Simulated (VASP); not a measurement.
# TaS2: structure and properties in VASP, part 2 of 7

How well does PBEsol reproduce what experiment finds for TaS2? The cell is relaxed first, and properties follow on it. The start is a cell from a database of measured crystal structures.

VASP 6.6.1, plane waves and PAW; the level of theory is named at each step.

Still holding for the runs below: The k-mesh is coarse for a metal.

So far. Step 2 (Relaxing cell and atoms (PBEsol)): It ends with a largest force of 0.001 eV/Å and a pressure of -0.03 GPa. The volume lies +0.2 % from that of the database's start. The relaxed cell has a = 3.296, c = 12.255 Å (conventional setting).

## Step 3: Single point with fields (PBEsol)

Level of this step: PBEsol; plane waves and PAW (Ta_pv, S) (VASP).

A single point on the relaxed cell gives a clean self-consistent state, with density, ELF and potential written out.

Contents of INCAR:

```
SYSTEM = TaS2
PREC = Accurate
ENCUT = 400
EDIFF = 1E-06
NELM = 100
ISMEAR = 0
SIGMA = 0.05
LREAL = .FALSE.
ALGO = Normal
GGA = PS
NBANDS = 29
LASPH = .TRUE.
LORBIT = 11
LWAVE = .FALSE.
LCHARG = .TRUE.
ISIF = 2
LELF = .TRUE.
LVHAR = .TRUE.
```

Contents of POSCAR:

```
TaS2
1.0
    3.2957885858      0.0000000000      0.0000000000
   -1.6478942929      2.8542366408      0.0000000000
    0.0000000000      0.0000000000     12.2546584145
Ta S
2 4
Direct
    0.0000000000      0.0000000000      0.2500000000
    0.0000000000      0.0000000000      0.7500000000
    0.3333333333      0.6666666667      0.1228084195
    0.6666666667      0.3333333333      0.6228084195
    0.3333333333      0.6666666667      0.3771915805
    0.6666666667      0.3333333333      0.8771915805
```

Contents of KPOINTS:

```
Automatic mesh
0
Gamma
7 7 2
0 0 0
```

PAW data sets: Ta_pv and S (PBE family, release 64).

Run with:

```bash
$ mpirun -np 4 vasp_std
```

What it wrote:

```text
[banner, memory and clock lines left out]
running    4 mpi-ranks, on    1 nodes
 distrk:  each k-point on    4 cores,    1 groups
 distr:  one band on    1 cores,    4 groups

 POSCAR found type information on POSCAR TaS
 POSCAR found :  2 types and       6 ions
 [... a notice as in an earlier step ...]

 LDA part: xc-table for (Slater+PW92), standard interpolation
|                                                                             |
|           W    W    AA    RRRRR   N    N  II  N    N   GGGG   !!!           |
|           W    W   A  A   R    R  NN   N  II  NN   N  G    G  !!!           |
|           W    W  A    A  R    R  N N  N  II  N N  N  G       !!!           |
|           W WW W  AAAAAA  RRRRR   N  N N  II  N  N N  G  GGG   !            |
|           WW  WW  A    A  R   R   N   NN  II  N   NN  G    G                |
|           W    W  A    A  R    R  N    N  II  N    N   GGGG   !!!           |
|                                                                             |
|     The number of bands has been changed from the values supplied in        |
|     The orbitals not found in the WAVECAR file will be initialized with     |
|     random numbers, which is usually adequate. For correlated               |
|     calculations, however, you should redo the groundstate calculation.     |
|     I found NBANDS = 29. Now, NBANDS = 32.                                  |
|                                                                             |

 POSCAR, INCAR and KPOINTS ok, starting setup
 FFT: planning ... GRIDC
 FFT: planning ... GRID_SOFT
 FFT: planning ... GRID
 WAVECAR not read
 entering main loop
       N       E                     dE             d eps       ncg     rms          rms(c)
DAV:   1     0.298008433926E+03    0.29801E+03   -0.20601E+04  1072   0.111E+03
DAV:   2    -0.356213544561E+02   -0.33363E+03   -0.32194E+03  1272   0.300E+02
DAV:   3    -0.517584761993E+02   -0.16137E+02   -0.15917E+02  1288   0.639E+01
DAV:   4    -0.520922259677E+02   -0.33375E+00   -0.33210E+00  1312   0.975E+00
DAV:   5    -0.521010027202E+02   -0.87768E-02   -0.87676E-02  1256   0.146E+00    0.286E+01
DAV:   6    -0.495694213194E+02    0.25316E+01   -0.66648E+00  1184   0.153E+01    0.146E+01
DAV:   7    -0.493381965706E+02    0.23122E+00   -0.17378E+00  1184   0.615E+00    0.436E+00
DAV:   8    -0.492982140505E+02    0.39983E-01   -0.25116E-01  1248   0.291E+00    0.147E+00
DAV:   9    -0.492945337169E+02    0.36803E-02   -0.19006E-02  1248   0.702E-01    0.848E-01
DAV:  10    -0.492923477470E+02    0.21860E-02   -0.20329E-02  1216   0.747E-01    0.198E-01
DAV:  11    -0.492921265319E+02    0.22122E-03   -0.29929E-03  1168   0.279E-01    0.827E-02
DAV:  12    -0.492921404259E+02   -0.13894E-04   -0.82830E-05  1232   0.618E-02    0.296E-02
DAV:  13    -0.492921578289E+02   -0.17403E-04   -0.20813E-05  1192   0.262E-02    0.212E-02
DAV:  14    -0.492921579468E+02   -0.11789E-06   -0.42947E-06  1104   0.125E-02
   1 F= -.49292158E+02 E0= -.49289987E+02  d E =-.434235E-02
```

Wall time 24 s (4 MPI ranks of Intel Xeon Platinum 8488C (Sapphire Rapids), shared host); peak memory 0.54 GiB; 93 s of CPU time.

OUTCAR, selected parts (step 3):

```text
  LATTYP: Found a hexagonal cell.
 ALAT       =     3.2957885858
 C/A-ratio  =     3.7182780677

 Found     16 irreducible k-points:

   k-points           NKPTS =     16   k-points in BZ     NKDIM =     16   number of bands    NBANDS=     32

   ENCUT  =  400.0 eV  29.40 Ry    5.42 a.u.   5.37  5.37 19.98*2*pi/ulx,y,z

   NELECT =      46.0000    total number of electrons

 E-fermi :   4.6086

 k-point     1 :       0.0000    0.0000    0.0000
  band No.  band energies     occupation
    ...
     18       3.3652      2.00000
     19       3.3652      2.00000
     20       3.3950      2.00000
     21       3.3950      2.00000
     22       4.3142      2.00000
     23       5.1846      0.00000
     24       6.2764      0.00000
     25       7.8882      0.00000
     26       7.8882      0.00000
     27       8.0257      0.00000
    ...

 k-point     2 :       0.1429    0.0000    0.0000
  band No.  band energies     occupation
    ...
     18       2.5614      2.00000
     19       2.9061      2.00000
     20       2.9835      2.00000
     21       3.2432      2.00000
     22       4.3067      2.00000
     23       5.0459      0.00000
     24       5.5613      0.00000
     25       7.4915      0.00000
     26       7.8060      0.00000
     27       7.9096      0.00000
    ...

  Total       -0.0159556     -0.0159556     -0.0336378      0.0000000     -0.0000000      0.0000000
  in kB       -0.2217546     -0.2217546     -0.4675064      0.0000000     -0.0000000      0.0000000
  external PRESSURE =      -0.3036719 kB  Pullay stress =       0.0000000 kB

  energy-cutoff  :      400.00
  volume of cell :      115.28
      direct lattice vectors                 reciprocal lattice vectors
     3.295788586  0.000000000  0.000000000     0.303417520  0.175178187  0.000000000
    -1.647894293  2.854236641  0.000000000     0.000000000  0.350356374  0.000000000
     0.000000000  0.000000000 12.254658414     0.000000000  0.000000000  0.081601622

 POSITION                                       TOTAL-FORCE (eV/Angst)
 -----------------------------------------------------------------------------------
      0.00000      0.00000      3.06366        -0.000000     -0.000000      0.000000
      0.00000      0.00000      9.19099         0.000000     -0.000000      0.000000
     -0.00000      1.90282      1.50498        -0.000000     -0.000000      0.000849
      1.64789      0.95141      7.63230         0.000000      0.000000      0.000849
     -0.00000      1.90282      4.62235        -0.000000     -0.000000     -0.000849
      1.64789      0.95141     10.74968         0.000000     -0.000000     -0.000849
 -----------------------------------------------------------------------------------
    total drift:                               -0.000000     -0.000000      0.000000

  FREE ENERGIE OF THE ION-ELECTRON SYSTEM (eV)
  ---------------------------------------------------
  free  energy   TOTEN  =       -49.2921579468 eV

  energy  without entropy=      -49.2878155954  energy(sigma->0) =      -49.28998677

[... 4 parts as in an earlier step ...]

[... 7 further parts left out ...]
```

Numbers from this step:

```yaml
scf_cycles: 14
bands: 32
pressure: -0.03037 GPa
```

Valence electrons inside each PAW sphere by angular momentum. Sphere charges, by row:

```
atom  s (e)  p (e)  d (e)  tot (e)
 Ta1  0.302  6.223  2.337    8.862
 Ta2  0.302  6.223  2.337    8.862
  S3  1.347  2.364      0    3.711
  S4  1.347  2.364      0    3.711
  S5  1.347  2.364      0    3.711
  S6  1.347  2.364      0    3.711
```

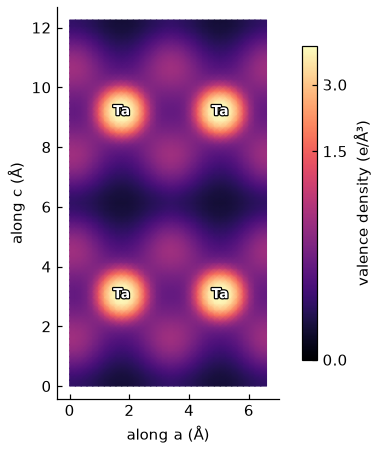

Valence density in the ac plane at fractional y = 0.000, with atoms of Ta within 0.2 Å of it. It is the smooth field of the valence electrons, not physical close to the nuclei. The map starts off the cell's origin, so that atoms lie inside it. The colour scale is stretched toward low values.

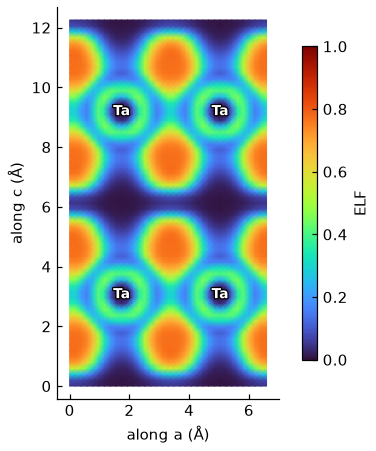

ELF in the ac plane at fractional y = 0.000, with atoms of Ta within 0.2 Å of it. It is the smooth field of the valence electrons, not physical close to the nuclei. The map starts off the cell's origin, so that atoms lie inside it.

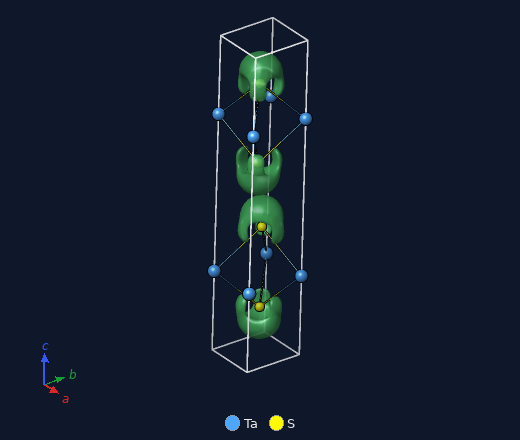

Surface of ELF = 0.85. Bonds to atoms that aren't drawn are left out.

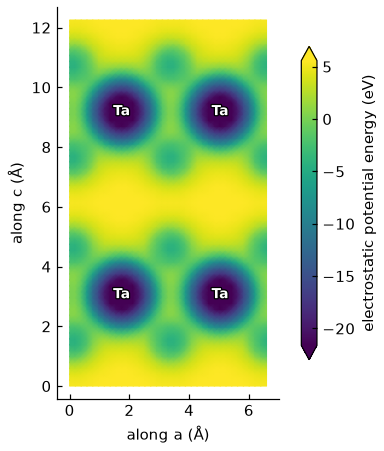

Electrostatic potential energy in the ac plane at fractional y = 0.000, with atoms of Ta within 0.2 Å of it. With pseudopotentials it is smooth inside the atoms' cores, unlike the true potential. The map starts off the cell's origin, so that atoms lie inside it.

In this run the pressure is -0.03 GPa, small enough to go on.

## Step 4: Bands along the symmetry lines (PBEsol)

The mesh alone shows little of the dispersion and can miss band extrema, so KPOINTS_OPT adds a path through the symmetry points after the self-consistent cycle.

Contents of INCAR:

```
SYSTEM = TaS2
PREC = Accurate
ENCUT = 400
EDIFF = 1E-06
NELM = 100
ISMEAR = 0
SIGMA = 0.05
LREAL = .FALSE.
ALGO = Normal
GGA = PS
NBANDS = 39
LASPH = .TRUE.
LORBIT = 11
LWAVE = .FALSE.
LCHARG = .FALSE.
KPAR = 4
```

POSCAR is that of step 3.

KPOINTS is that of step 3.

Contents of KPOINTS_OPT:

```
Line mode
16
Line-mode
Reciprocal
  0.00000000   0.00000000   0.00000000 GAMMA
  0.50000000   0.00000000   0.00000000 M

  0.50000000   0.00000000   0.00000000 M
  0.33333333   0.33333333   0.00000000 K

  0.33333333   0.33333333   0.00000000 K
  0.00000000   0.00000000   0.00000000 GAMMA

  0.00000000   0.00000000   0.00000000 GAMMA
  0.00000000   0.00000000   0.50000000 A

  0.00000000   0.00000000   0.50000000 A
  0.50000000   0.00000000   0.50000000 L

  0.50000000   0.00000000   0.50000000 L
  0.33333333   0.33333333   0.50000000 H

  0.33333333   0.33333333   0.50000000 H
  0.00000000   0.00000000   0.50000000 A

  0.50000000   0.00000000   0.50000000 L
  0.50000000   0.00000000   0.00000000 M

  0.33333333   0.33333333   0.00000000 K
  0.33333333   0.33333333   0.50000000 H
```

Run with:

```bash
$ mpirun -np 4 vasp_std
```

What it wrote:

```text
[banner, memory and clock lines left out]
running    4 mpi-ranks, on    1 nodes
 distrk:  each k-point on    1 cores,    4 groups
 distr:  one band on    1 cores,    1 groups

 POSCAR found type information on POSCAR TaS
 POSCAR found :  2 types and       6 ions
 [... a notice as in an earlier step ...]

 LDA part: xc-table for (Slater+PW92), standard interpolation
 POSCAR, INCAR and KPOINTS ok, starting setup
 FFT: planning ... GRIDC
 FFT: planning ... GRID_SOFT
 FFT: planning ... GRID
 WAVECAR not read
 entering main loop
       N       E                     dE             d eps       ncg     rms          rms(c)
DAV:   1     0.295756557750E+03    0.29576E+03   -0.19628E+04  1328   0.902E+02
DAV:   2    -0.350049623123E+02   -0.33076E+03   -0.31488E+03  1488   0.264E+02
DAV:   3    -0.518355668827E+02   -0.16831E+02   -0.16594E+02  1569   0.582E+01
DAV:   4    -0.520959941919E+02   -0.26043E+00   -0.26011E+00  1529   0.796E+00
DAV:   5    -0.521011078707E+02   -0.51137E-02   -0.51132E-02  1578   0.111E+00    0.286E+01
DAV:   6    -0.495675145049E+02    0.25336E+01   -0.46062E+00  1450   0.125E+01    0.141E+01
DAV:   7    -0.493391102008E+02    0.22840E+00   -0.12051E+00  1427   0.515E+00    0.448E+00
DAV:   8    -0.492992904527E+02    0.39820E-01   -0.24184E-01  1545   0.253E+00    0.165E+00
DAV:   9    -0.492950755695E+02    0.42149E-02   -0.17689E-02  1462   0.611E-01    0.104E+00
DAV:  10    -0.492923816380E+02    0.26939E-02   -0.20219E-02  1545   0.668E-01    0.201E-01
DAV:  11    -0.492921281705E+02    0.25347E-03   -0.37996E-03  1432   0.268E-01    0.853E-02
DAV:  12    -0.492921409104E+02   -0.12740E-04   -0.87097E-05  1472   0.521E-02    0.298E-02
DAV:  13    -0.492921570277E+02   -0.16117E-04   -0.19149E-05  1500   0.218E-02    0.292E-02
DAV:  14    -0.492921579645E+02   -0.93677E-06   -0.48642E-06  1553   0.128E-02
   1 F= -.49292158E+02 E0= -.49289987E+02  d E =-.434184E-02
 Start KPOINTS_OPT (optional k-point list driver)
k-point batch [1-16\144]
       N       E                     dE             ncg
DAV:   1    -0.231910388214E+03   -0.11065E+05     1296
DAV:   2    -0.565634183743E+04   -0.54244E+04     1511
DAV:   3    -0.593662632794E+04   -0.28028E+03     1570
DAV:   4    -0.594132559078E+04   -0.46993E+01     1475
DAV:   5    -0.594142580048E+04   -0.10021E+00     1578
DAV:   6    -0.594142934295E+04   -0.35425E-02     1505
DAV:   7    -0.594142948134E+04   -0.13839E-03     1594
DAV:   8    -0.594142948751E+04   -0.61638E-05     1329
DAV:   9    -0.594142948780E+04   -0.29098E-06      953
[...]
k-point batch [129-144\144]
       N       E                     dE             ncg
DAV:   1    -0.818833914637E+03   -0.27056E+05     1320
DAV:   2    -0.588304335855E+04   -0.50642E+04     1456
DAV:   3    -0.612356329208E+04   -0.24052E+03     1584
DAV:   4    -0.612705790023E+04   -0.34946E+01     1529
DAV:   5    -0.612712889349E+04   -0.70993E-01     1600
DAV:   6    -0.612713120527E+04   -0.23118E-02     1544
DAV:   7    -0.612713129543E+04   -0.90158E-04     1664
DAV:   8    -0.612713129880E+04   -0.33714E-05     1368
DAV:   9    -0.612713129902E+04   -0.21639E-06     1016
```

The job ended after 1.7 min (4 MPI ranks; peak memory 0.99 GiB).

From OUTCAR (step 4):

```text
 Found     16 irreducible k-points:

   k-points           NKPTS =     16   k-points in BZ     NKDIM =     16   number of bands    NBANDS=     39

   NELECT =      46.0000    total number of electrons

 E-fermi :   4.6087

 k-point     1 :       0.0000    0.0000    0.0000
  band No.  band energies     occupation
    ...
     18       3.3652      2.00000
     19       3.3652      2.00000
     20       3.3949      2.00000
     21       3.3949      2.00000
     22       4.3142      2.00000
     23       5.1846      0.00000
     24       6.2765      0.00000
     25       7.8882      0.00000
     26       7.8882      0.00000
     27       8.0257      0.00000
    ...

 k-point     2 :       0.1429    0.0000    0.0000
  band No.  band energies     occupation
    ...
     18       2.5614      2.00000
     19       2.9060      2.00000
     20       2.9835      2.00000
     21       3.2432      2.00000
     22       4.3067      2.00000
     23       5.0460      0.00000
     24       5.5614      0.00000
     25       7.4915      0.00000
     26       7.8060      0.00000
     27       7.9097      0.00000
    ...

  Total       -0.0149416     -0.0149416     -0.0336015      0.0000000     -0.0000000      0.0000000
  in kB       -0.2076616     -0.2076616     -0.4670018      0.0000000     -0.0000000      0.0000000
  external PRESSURE =      -0.2941083 kB  Pullay stress =       0.0000000 kB

 POSITION                                       TOTAL-FORCE (eV/Angst)
 -----------------------------------------------------------------------------------
      0.00000      0.00000      3.06366        -0.000000      0.000000      0.000000
      0.00000      0.00000      9.19099         0.000000     -0.000000     -0.000000
     -0.00000      1.90282      1.50498         0.000000      0.000000      0.000720
      1.64789      0.95141      7.63230        -0.000000      0.000000      0.000720
     -0.00000      1.90282      4.62235        -0.000000     -0.000000     -0.000720
      1.64789      0.95141     10.74968         0.000000     -0.000000     -0.000720
 -----------------------------------------------------------------------------------
    total drift:                               -0.000000     -0.000000      0.000000

  FREE ENERGIE OF THE ION-ELECTRON SYSTEM (eV)
  ---------------------------------------------------
  free  energy   TOTEN  =       -49.2921579645 eV

  energy  without entropy=      -49.2878161257  energy(sigma->0) =      -49.28998705

[... 9 parts as in an earlier step ...]

[... 5 further parts left out ...]
```

Spin-orbit coupling is off here; with elements this heavy it splits and shifts levels by tenths of an eV or more.

Numbers from this step:

```
bands    : 39
pressure : -0.02941 GPa
```

Electronic bands along the path, in eV, zero at the Fermi level; # counts the bands kept:

```
    point     #9    #10    #11    #12    #13    #14   #15   #16
        Γ  -1.24  -1.21  -1.21  -0.29   0.58   1.67  3.28  3.28
        M  -2.21  -1.29  -1.06  -0.98  -0.45  -0.12  3.78  3.83
        K  -3.03  -2.51  -1.86  -1.86   0.74   0.74  2.48  2.51
        Γ  -1.24  -1.21  -1.21  -0.29   0.58   1.67  3.28  3.28
        A  -1.23  -1.23  -1.23  -1.23   1.34   1.34  3.32  3.32
        L  -1.67  -1.67  -1.17  -1.17  -0.21  -0.21  3.80  3.80
        H  -2.76  -2.76  -1.83  -1.83   0.76   0.76  2.50  2.50
        A  -1.23  -1.23  -1.23  -1.23   1.34   1.34  3.32  3.32
jump to L  -1.67  -1.67  -1.17  -1.17  -0.21  -0.21  3.80  3.80
        M  -2.21  -1.29  -1.06  -0.98  -0.45  -0.12  3.78  3.83
jump to K  -3.03  -2.51  -1.86  -1.86   0.74   0.74  2.48  2.51
        H  -2.76  -2.76  -1.83  -1.83   0.76   0.76  2.50  2.50
```

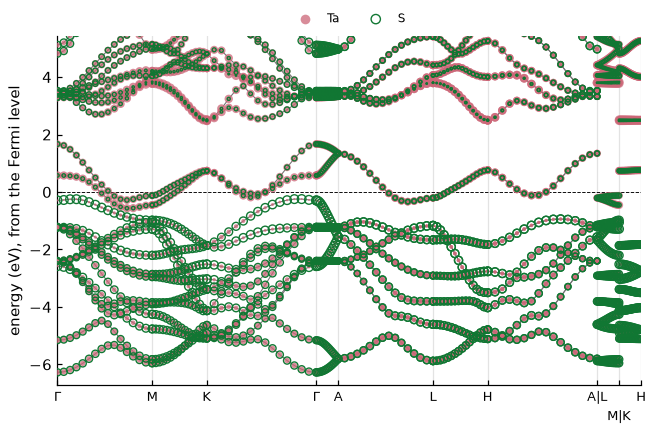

Electronic bands along the path; dots are coloured as in the legend, and their area grows with the weight.

There is no gap at this level.

(Part 2 of 7 ends here.)

[Lines on the potential files, build, host, timing and source positions are cut from VASP's logs without a mark.]

[Logs are printed without paths, hosts, clocks, repeated set-up lines and the standing remarks that a program may print on its own settings, such as how far it seeks lower states.]

[Hosts, paths, dates, database ids (printed as entryN), source tags and the programs' standing remarks are cut or masked in the printed files.]

[A measured line is paired with the nearest computed mode of its activity, which favours agreement.]

[In band tables of VASP the shares of atoms and orbitals are scaled to a sum of 1 inside the atoms' spheres.]
